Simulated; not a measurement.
System SnTe (space group Pm-3m, No. 221); source of the atomic positions: the input geometry of an electronic-structure calculation (not necessarily at equilibrium).

```cif
data_structure
_symmetry_space_group_name_H-M 'Pm-3m'
_symmetry_Int_Tables_number 221
_cell_length_a 3.9047
_cell_length_b 3.9047
_cell_length_c 3.9047
_cell_angle_alpha 90.000
_cell_angle_beta 90.000
_cell_angle_gamma 90.000
_cell_volume 59.53
loop_
_atom_site_label
_atom_site_type_symbol
_atom_site_symmetry_multiplicity
_atom_site_Wyckoff_symbol
_atom_site_fract_x
_atom_site_fract_y
_atom_site_fract_z
_atom_site_occupancy
Sn1 Sn 1 a 0.00000 0.00000 0.00000 1
Te1 Te 1 b 0.50000 0.50000 0.50000 1
```

Describe how the polyhedra about Sn are linked (bonds: Sn–Te below 3.8 Å).

Sn: SnTe8 cube, sharing corners with eight neighbours, edges with twelve neighbours and faces with six neighbours.

They form a three-dimensional framework of corner-, edge- and face-sharing cubes.

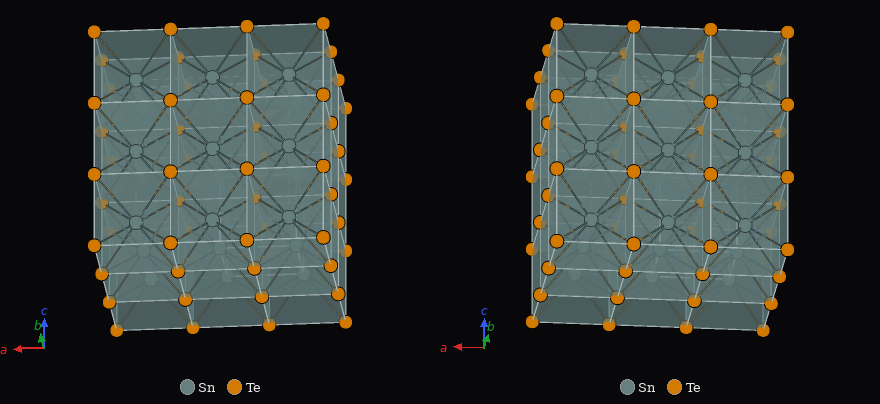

Polyhedra are drawn about Sn (bonds: Sn–Te below 3.8 Å); other atoms are plain spheres. Two views of the same piece.

Time and hardware: the r2SCAN single point behind this (2 atoms in its input) needed 8.1 s of wall time on one thread (processor not recorded). The program was a development build.
